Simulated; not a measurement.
CH₃AlNS (charge +1): single-point calculation

- system: CH₃AlNS, charge +1
- method: RKS PBE0-D4/def2-TZVPP

The geometry comes from this level: PBE0-D4/def2-TZVP.

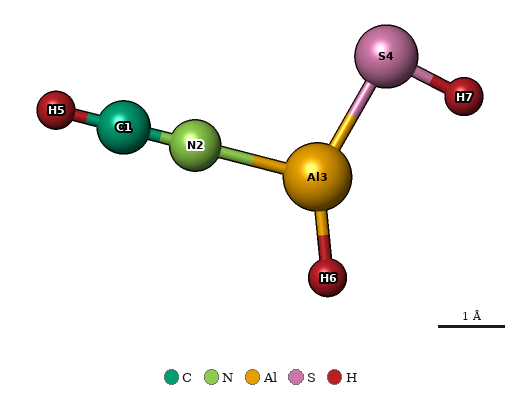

Figure 1. The input geometry (ball-and-stick view, seen on its broad side; atoms are numbered from 1 in the order of the input). Sticks mark near contacts. Bond lengths as drawn: Al–H 1.55 Å, Al–N 1.95 Å, Al–S 2.13 Å, C–H 1.08 Å, C–N 1.14 Å and H–S 1.35 Å.

The input
```yaml
crystal:
  periodic: [false, false, false]
  atoms:
    - {symbol: C, position_ang: [-0.558524, -2.102328, -0.474245]}
    - {symbol: N, position_ang: [-0.290429, -0.998208, -0.396995]}
    - {symbol: Al, position_ang: [0.167866, 0.894295, -0.272926]}
    - {symbol: S, position_ang: [0.552786, 1.246928, 1.789372]}
    - {symbol: H, position_ang: [-0.812313, -3.147881, -0.546819]}
    - {symbol: H, position_ang: [0.115423, 1.555889, -1.677345]}
    - {symbol: H, position_ang: [0.825190, 2.551306, 1.578957]}
basis:
  gaussian: {orbitals: def2-TZVPP}
total_charge: 1
hamiltonian: {xc: pbe0, dispersion: d4}
output: {orbitals: {seedname: orbitals}}
```

Machine: 2 threads of Intel Xeon @ 2.50GHz, 11 GiB of memory available, shared host.

Command:
```bash
dft run in.yaml --threads 2 --pin off --events-out ev --progress --plain --max-ram 4352MiB
```

Output
```
Functional definition: PBE0
  name "PBE0"
  cite "Adamo & Barone, J. Chem. Phys. 110, 6158 (1999) doi:10.1063/1.478522"
  cite "Perdew, Burke & Ernzerhof, Phys. Rev. Lett. 77, 3865 (1996) doi:10.1103/PhysRevLett.77.3865"
  parent pbe
  parameter a = 0.25
  parameter kappa = 0.804
  parameter beta = 0.06672455060314922
  exchange = (1 - a)*pbe_x(kappa = kappa, mu = beta*pi^2/3) + a*exact_x
  correlation = pbe_c(beta = beta)
1127 factors; their error is unknown
mean field evaluation 1: about -19984.7410 eV, gradient 6.6e1 eV
mean field evaluation 2: about -19970.8725 eV, gradient 9.9e1 eV
mean field evaluation 4: about -19993.2668 eV, gradient 5.1e0 eV
mean field evaluation 8: about -19993.3524 eV, gradient 2.7e-1 eV
mean field evaluation 16: about -19993.3525 eV, gradient 1.5e-5 eV
mean field -19993.35245350 eV, -734.7421506852 hartree, gradient 1.5e-5 eV, S^2 0.000000; 0 other end points of the search recorded, 0 dependent functions left out
reference -19993.35248534 eV, -734.7421518554 hartree; 22, 22 occupied and 166, 166 virtual orbitals, 1127 factors
Total energy: -19993.45857574 eV, -734.7460506056 hartree
```

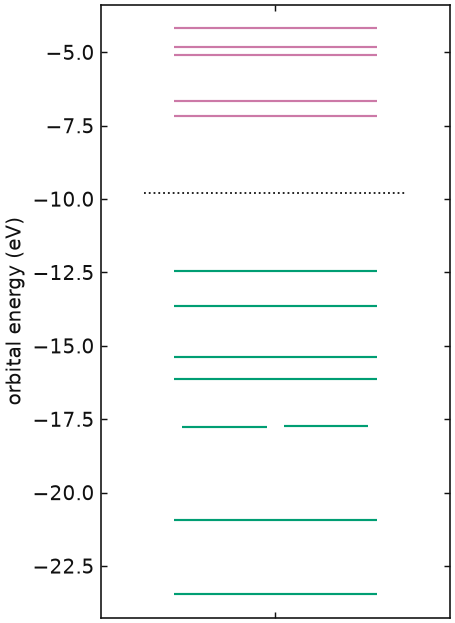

Figure 2. Orbital energies near the frontier; the dotted line parts filled from empty levels, and levels within 0.02 eV of each other stand side by side. Highest filled −12.45 eV, lowest empty −7.17 eV, 5.28 eV apart.

Results in brief

| quantity | value |
| --- | --- |
| outcome | converged |
| total energy | −19993.4586 eV |
| mean-field energy | −19993.3525 eV |
| dispersion energy | −0.1061 eV |
| SCF solution under orbital rotations | stable |
| HOMO | −12.45 eV |
| LUMO | −7.17 eV |
| wall time | 4.5 s (CPU time 8.6 s) |
| peak memory | 0.37 GiB |
